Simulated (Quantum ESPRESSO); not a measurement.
# NaI (Fm-3m): functionals and potentials for phonons

How much do the vibrations of NaI (Fm-3m) move from one level of theory to another?

Program: Quantum ESPRESSO 7.5. Level of theory: DFT LDA, scalar-relativistic, plane waves, PseudoDojo norm-conserving pseudopotentials. Results are calculated unless marked as measured.

## Step 1: Set-up

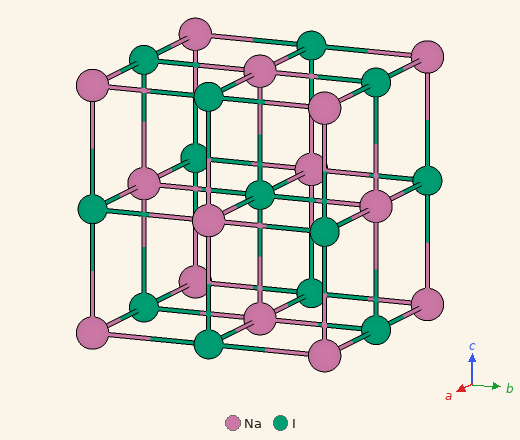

Start, viewed slightly off an axis; sodium pink, iodine teal. This picture shows the conventional cell, with its axes. Some periodic images of atoms are drawn too.

## Step 2: A first look

Before anything dear is run, a loose run with smearing shows whether this is a metal and how far the cell is from rest.

probe.in reads:

```
 &control
    calculation='scf',
    prefix='x',
    outdir='./tmp',
    pseudo_dir='./pseudo',
    tprnfor=.true.,
    tstress=.true.,
    verbosity='high',
 /
 &system
    ibrav=0,
    nat=2,
    ntyp=2,
    ecutwfc=88.0,
    occupations='smearing',
    smearing='gaussian',
    degauss=0.01,
 /
 &electrons
    conv_thr=1.0d-07,
    mixing_beta=0.7,
    electron_maxstep=100,
 /
ATOMIC_SPECIES
 Na     22.9898  Na.upf
 I     126.9045  I.upf
CELL_PARAMETERS angstrom
    -3.236400000    0.000000000    3.236400000
     0.000000000    3.236400000    3.236400000
    -3.236400000    3.236400000    0.000000000
ATOMIC_POSITIONS crystal
 Na     0.000000000   0.000000000   0.000000000
 I      0.500000000   0.500000000   0.500000000
K_POINTS automatic
 6 6 6 0 0 0
```

Command:

```sh
$ OMP_NUM_THREADS=1 mpirun -n 4 pw.x -nk 4 -in probe.in > probe.out
```

What it wrote:

```text
[banners, grids, parts of the stress and lines that vanish by symmetry left out]
Program PWSCF v.7.5
     Message from routine setup:
     using ibrav=0 with symmetry is DISCOURAGED, use correct ibrav instead
[...]
kinetic-energy cutoff     =      88.0000  Ry
     charge density cutoff     =     352.0000  Ry
     scf convergence threshold =      1.0E-07
[...]
Exchange-correlation= SLA  PW   NOGX NOGC
                           (   1   4   0   0   0   0   0)
[...]
48 Sym. Ops., with inversion, found
[...]
(     0          1          0      )
                  (     0          0          1      )
[...]
(  0.0000000  1.0000000  0.0000000 )
                  ( -0.0000000 -0.0000000  1.0000000 )
[...]
(     1          0         -1      )
                  (     0          0         -1      )
[...]
( -0.0000000 -1.0000000 -0.0000000 )
[...]
(     0          1         -1      )
                  (     0          1          0      )
[...]
( -1.0000000  0.0000000  0.0000000 )
                  (  0.0000000  1.0000000 -0.0000000 )
[...]
number of k points=    16  Gaussian smearing, width (Ry)=  0.0100
[...]
End of self-consistent calculation
[...]
the Fermi energy is     4.0231 ev
!    total energy              =    -117.44288913 Ry
[...]
convergence has been achieved in   5 iterations
[...]
atom    1 type  1   force =     0.00000000    0.00000000   -0.00000000
     atom    2 type  2   force =     0.00000000   -0.00000000    0.00000000
[...]
Total force =     0.000000     Total SCF correction =     0.000000
[...]
total   stress  (Ry/bohr**3)                   (kbar)     P=      -16.29
[...]
XML data file, charge density, pseudopotentials, collected wavefunctions

   JOB DONE.
```

It took 5.3 s on 4 MPI ranks of Arm Neoverse V1, shared host.

Numbers from this step:

- volume per atom: 33.90 Å³
- pressure: -1.629 GPa
- gap on the k-mesh: 3.329 eV

A gap of 3.3 eV opens on this mesh, so the crystal is taken as an insulator; the start stands at -1.6 GPa.

## Step 3: Relaxing the cell and atoms

The relaxation runs at a cutoff a fifth above that of the response, since stress converges more slowly with the basis than frequencies do. Forces and stress are brought to rest with tight thresholds.

relax.in reads:

```
 &control
    calculation='vc-relax',
    prefix='x',
    outdir='./tmp',
    pseudo_dir='./pseudo',
    tprnfor=.true.,
    tstress=.true.,
    forc_conv_thr=2.0d-05,
    etot_conv_thr=1.0d-07,
    nstep=40,
 /
 &system
    ibrav=0,
    nat=2,
    ntyp=2,
    ecutwfc=106,
    occupations='fixed',
    nbnd=10,
 /
 &electrons
    conv_thr=1.0d-11,
    mixing_beta=0.7,
    electron_maxstep=100,
 /
 &ions
 /
 &cell
    press_conv_thr=0.2,
 /
ATOMIC_SPECIES
 Na     22.9898  Na.upf
 I     126.9045  I.upf
CELL_PARAMETERS angstrom
    -3.236400000    0.000000000    3.236400000
     0.000000000    3.236400000    3.236400000
    -3.236400000    3.236400000    0.000000000
ATOMIC_POSITIONS crystal
 Na     0.000000000   0.000000000   0.000000000
 I      0.500000000   0.500000000   0.500000000
K_POINTS automatic
 8 8 8 0 0 0
```

Command:

```sh
$ OMP_NUM_THREADS=1 mpirun -n 4 pw.x -nk 4 -in relax.in > relax.out
```

What it wrote:

```text
[banners, grids, parts of the stress and lines that vanish by symmetry left out]
[banner, memory and clock lines left out]
Program PWSCF v.7.5

[...]
kinetic-energy cutoff     =     106.0000  Ry
     charge density cutoff     =     424.0000  Ry
     scf convergence threshold =      1.0E-11
[...]
energy convergence thresh.=      1.0E-07
     force convergence thresh. =      2.0E-05
     press convergence thresh. =      2.0E-01
     Exchange-correlation= SLA  PW   NOGX NOGC
                           (   1   4   0   0   0   0   0)
[...]
48 Sym. Ops., with inversion, found
[...]
number of k points=    29
[...]
End of self-consistent calculation
[...]
highest occupied, lowest unoccupied level (ev):     1.5404    4.8699
!    total energy              =    -117.44293621 Ry
[...]
convergence has been achieved in  10 iterations
[...]
atom    1 type  1   force =    -0.00000000    0.00000000    0.00000000
     atom    2 type  2   force =    -0.00000000    0.00000000    0.00000000
     Total force =     0.000000     Total SCF correction =     0.000000
[...]
total   stress  (Ry/bohr**3)                   (kbar)     P=      -16.15
[...]
number of bfgs steps    =   0
[...]
CELL_PARAMETERS (angstrom)
[...]
ATOMIC_POSITIONS (crystal)
Na               0.0000000000        0.0000000000       -0.0000000000
I                0.5000000000        0.5000000000        0.5000000000
[...]
New effective cutoffs (rho, wfc):  425.57  106.57
[...]
End of self-consistent calculation
[...]
highest occupied, lowest unoccupied level (ev):     1.6059    4.9568
!    total energy              =    -117.44333544 Ry
[...]
convergence has been achieved in   7 iterations
[...]
atom    1 type  1   force =     0.00000000   -0.00000000   -0.00000000
     atom    2 type  2   force =    -0.00000000   -0.00000000   -0.00000000
     Total force =     0.000000     Total SCF correction =     0.000000
[...]
total   stress  (Ry/bohr**3)                   (kbar)     P=      -15.10
[...]
number of bfgs steps    =   1
[...]
WARNING: bfgs curvature condition failed, Theta= 0.860
[...]
CELL_PARAMETERS (angstrom)
[...]
ATOMIC_POSITIONS (crystal)
Na              -0.0000000000        0.0000000000       -0.0000000000
I                0.5000000000        0.5000000000        0.5000000000
[...]
New effective cutoffs (rho, wfc):  429.10  107.46
[...]
End of self-consistent calculation
[...]
highest occupied, lowest unoccupied level (ev):     1.7058    5.0896
!    total energy              =    -117.44387859 Ry
[...]
convergence has been achieved in   8 iterations
[...]
atom    1 type  1   force =     0.00000000    0.00000000    0.00000000
     atom    2 type  2   force =    -0.00000000   -0.00000000   -0.00000000
     Total force =     0.000000     Total SCF correction =     0.000000
[...]
total   stress  (Ry/bohr**3)                   (kbar)     P=      -13.43
[...]
number of bfgs steps    =   2
[...]
CELL_PARAMETERS (angstrom)
[...]
ATOMIC_POSITIONS (crystal)
[...]
New effective cutoffs (rho, wfc):  434.49  108.81
[...]
End of self-consistent calculation
[...]
Total force =     0.000000     Total SCF correction =     0.000000
[...]
total   stress  (Ry/bohr**3)                   (kbar)     P=       -6.01
[...]
number of bfgs steps    =   4
[...]
CELL_PARAMETERS (angstrom)
[...]
ATOMIC_POSITIONS (crystal)
[...]
New effective cutoffs (rho, wfc):  453.27  113.51
[...]
highest occupied, lowest unoccupied level (ev):     2.4091    6.0326
!    total energy              =    -117.44553605 Ry
[...]
convergence has been achieved in   8 iterations
[...]
atom    1 type  1   force =     0.00000000    0.00000000    0.00000000
     atom    2 type  2   force =    -0.00000000   -0.00000000   -0.00000000
     Total force =     0.000000     Total SCF correction =     0.000000
[...]
total   stress  (Ry/bohr**3)                   (kbar)     P=        0.81
[...]
number of bfgs steps    =   5
[...]
CELL_PARAMETERS (angstrom)
[...]
ATOMIC_POSITIONS (crystal)
[...]
New effective cutoffs (rho, wfc):  452.04  113.20
[...]
highest occupied, lowest unoccupied level (ev):     2.3722    5.9828
!    total energy              =    -117.44554042 Ry
[...]
convergence has been achieved in   7 iterations
[...]
atom    1 type  1   force =     0.00000000    0.00000000   -0.00000000
     atom    2 type  2   force =     0.00000000    0.00000000    0.00000000
     Total force =     0.000000     Total SCF correction =     0.000000
[...]
total   stress  (Ry/bohr**3)                   (kbar)     P=       -0.05
[...]
number of bfgs steps    =   6
[...]
CELL_PARAMETERS (angstrom)
[...]
ATOMIC_POSITIONS (crystal)
[...]
New effective cutoffs (rho, wfc):  452.11  113.22
[...]
End of self-consistent calculation
[...]
highest occupied, lowest unoccupied level (ev):     2.3743    5.9856
!    total energy              =    -117.44554043 Ry
[...]
convergence has been achieved in   4 iterations
[...]
atom    1 type  1   force =     0.00000000    0.00000000   -0.00000000
     atom    2 type  2   force =    -0.00000000   -0.00000000    0.00000000
     Total force =     0.000000     Total SCF correction =     0.000000
[...]
total   stress  (Ry/bohr**3)                   (kbar)     P=       -0.00
[...]
bfgs converged in   8 scf cycles and   7 bfgs steps
[...]
End of BFGS Geometry Optimization
     Final enthalpy           =    -117.4455404343 Ry
     File ./tmp/x.bfgs deleted, as requested
[...]
CELL_PARAMETERS (angstrom)
[...]
ATOMIC_POSITIONS (crystal)
Na              -0.0000000000        0.0000000000        0.0000000000
I                0.5000000000        0.5000000000        0.5000000000
[...]
Final scf calculation at the relaxed structure.
[...]
kinetic-energy cutoff     =     106.0000  Ry
     charge density cutoff     =     424.0000  Ry
     scf convergence threshold =      1.0E-13
[...]
press convergence thresh. =      2.0E-01
     Exchange-correlation= SLA  PW   NOGX NOGC
                           (   1   4   0   0   0   0   0)
[...]
48 Sym. Ops., with inversion, found
[...]
number of k points=    29
[...]
c_bands:  1 eigenvalues not converged
     c_bands:  1 eigenvalues not converged
     c_bands:  1 eigenvalues not converged
     c_bands:  1 eigenvalues not converged
[...]
End of self-consistent calculation
[...]
highest occupied, lowest unoccupied level (ev):     2.3743    5.9856
!    total energy              =    -117.44553710 Ry
[...]
convergence has been achieved in  10 iterations
[...]
atom    1 type  1   force =     0.00000000    0.00000000    0.00000000
     atom    2 type  2   force =     0.00000000    0.00000000    0.00000000
     Total force =     0.000000     Total SCF correction =     0.000000
[...]
total   stress  (Ry/bohr**3)                   (kbar)     P=        0.01
[...]
XML data file, charge density, pseudopotentials, collected wavefunctions
```

It took 95 s on 4 MPI ranks; 6.4 min of CPU time.

Relaxation path:

| step | energy less that of the first step (eV) | largest force (eV/Å) | pressure (GPa) | volume (Å³) |
| --- | --- | --- | --- | --- |
| 1 | 0.0000 | 0.0000 | -1.61 | 67.80 |
| 2 | -0.0054 | 0.0000 | -1.51 | 67.24 |
| 3 | -0.0128 | 0.0000 | -1.34 | 66.41 |
| 4 | -0.0221 | 0.0000 | -1.07 | 65.18 |
| 5 | -0.0317 | 0.0000 | -0.60 | 63.36 |
| 6 | -0.0354 | 0.0000 | 0.08 | 61.17 |
| 7 | -0.0354 | 0.0000 | -0.01 | 61.42 |
| 8 | -0.0354 | 0.0000 | 0.00 | 61.41 |
| 9 | -0.0354 | 0.0000 | 0.00 | 61.41 |

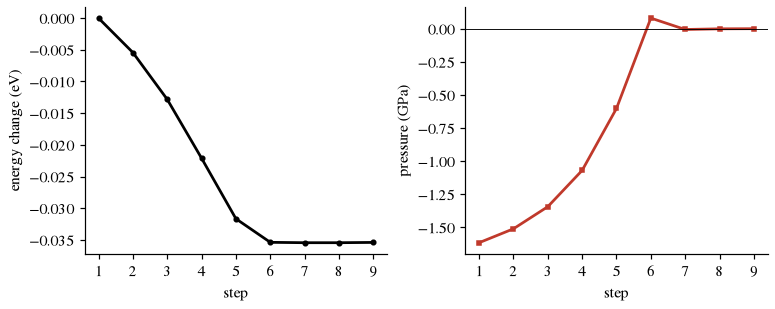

Energy and pressure along the relaxation.

| conventional cell, symmetrised | before | after | change |
| --- | --- | --- | --- |
| a (Å) | 6.473 | 6.263 | -3.2 % |
| b (Å) | 6.473 | 6.263 | -3.2 % |
| c (Å) | 6.473 | 6.263 | -3.2 % |
| volume (Å³/atom) | 33.90 | 30.70 | -9.4 % |

Final coordinates:

```
Na I
1.0
    -3.13136    0.00000    3.13136
     0.00000    3.13136    3.13136
    -3.13136    3.13136    0.00000
Na I
1 1
Cartesian
  0.0000 0.0000 0.0000
  -3.1314 3.1314 3.1314
```

The last row of the table of steps is pw.x's closing run on a basis chosen anew for the final cell, so its energy can jump.

Numbers from this step:

* volume per atom: 30.70 Å³
* pressure: 0.001 GPa
* gap on the k-mesh: 3.611 eV

The volume changes by -9.4 % from the cell with which this run began.

## Step 4: Ground state

The response is built on this ground state, so it is converged far tighter than an energy would need. With a gap, occupations are fixed, which also allows the response to an electric field.

scf.in reads:

```
 &control
    calculation='scf',
    prefix='x',
    outdir='./tmp',
    pseudo_dir='./pseudo',
    tprnfor=.true.,
    tstress=.true.,
 /
 &system
    ibrav=0,
    nat=2,
    ntyp=2,
    ecutwfc=88.0,
    occupations='fixed',
    nbnd=10,
 /
 &electrons
    conv_thr=1.0d-12,
    mixing_beta=0.7,
    electron_maxstep=100,
 /
ATOMIC_SPECIES
 Na     22.9898  Na.upf
 I     126.9045  I.upf
CELL_PARAMETERS angstrom
    -3.131362480    0.000000000    3.131362480
     0.000000000    3.131362480    3.131362480
    -3.131362480    3.131362480    0.000000000
ATOMIC_POSITIONS crystal
 Na     0.000000000   0.000000000   0.000000000
 I      0.500000000   0.500000000   0.500000000
K_POINTS automatic
 8 8 8 0 0 0
```

Command:

```sh
$ OMP_NUM_THREADS=1 mpirun -n 4 pw.x -nk 4 -in scf.in > scf.out
```

What it wrote:

```text
[banners, grids, parts of the stress and lines that vanish by symmetry left out]
[banner, memory and clock lines left out]
Program PWSCF v.7.5

[...]
kinetic-energy cutoff     =      88.0000  Ry
     charge density cutoff     =     352.0000  Ry
     scf convergence threshold =      1.0E-12
[...]
Exchange-correlation= SLA  PW   NOGX NOGC
                           (   1   4   0   0   0   0   0)
[...]
48 Sym. Ops., with inversion, found
[...]
number of k points=    29
[...]
End of self-consistent calculation
[...]
highest occupied, lowest unoccupied level (ev):     2.3743    5.9856
!    total energy              =    -117.44550314 Ry
[...]
convergence has been achieved in  10 iterations
[...]
atom    1 type  1   force =    -0.00000000   -0.00000000   -0.00000000
     atom    2 type  2   force =     0.00000000    0.00000000   -0.00000000
     Total force =     0.000000     Total SCF correction =     0.000000
[...]
total   stress  (Ry/bohr**3)                   (kbar)     P=       -0.03
[...]
XML data file, charge density, pseudopotentials, collected wavefunctions
```

The job ended after 10 s (4 MPI ranks).

Read from the output:

```yaml
pressure: -0.003000 GPa
```

The cell stands at -0.0030 GPa, close enough for phonons.

[end of part 1 of 6]

[Host names and launcher messages were left out of these logs when they were recorded.]

[Logs are printed without paths, hosts, clocks, repeated set-up lines and the standing remarks that a program may print on its own settings, such as how far it seeks lower states.]

[Hosts, paths, dates, database ids (printed as entryN), source tags and the programs' standing remarks are cut or masked in the printed files.]
